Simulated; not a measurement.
# Bands of MoS₂ along high-symmetry lines

MoS₂, hexagonal, space group P6̄m2 (No. 187); a = 3.141 Å and c = 17.337 Å. The plot shows bands taken from a PBEsol calculation by the program (a plane-wave cutoff of 420 eV and 12 × 12 × 2 k-points). Dots are the computed points. Zero is the top of the valence band.

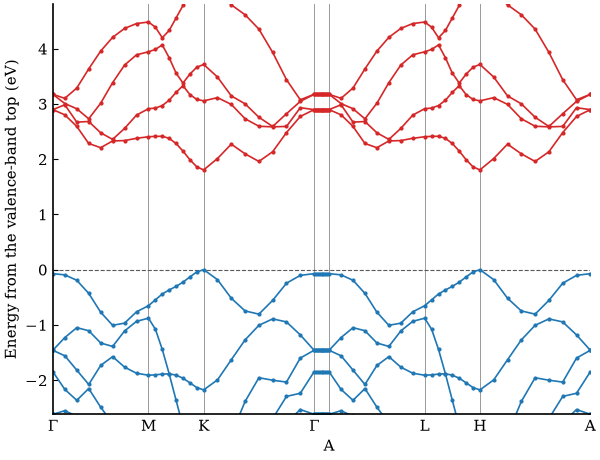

**Where on the path does the valence band peak?** At K and H.

**Where is the bottom of the conduction band?** At K and H.

**Is the gap on this path direct, and how large is it?** Direct, 1.81 eV.

PBEsol as a rule gives too small a gap, so the measured one is probably larger. The run leaves out spin–orbit coupling, which splits some of these bands by up to a few tenths of an eV.

What the underlying runs cost (PBEsol, MoS2, 3 atoms, k-mesh 12×12×2, cutoff 420 eV), all on 2 threads of Arm Neoverse V2, shared host:

| run | dense mesh | wall time |
| --- | --- | --- |
| cell relaxation | – | 14 s |
| SCF, dense-mesh levels and bands, from a saved state | 18×18×4 | 19 s |
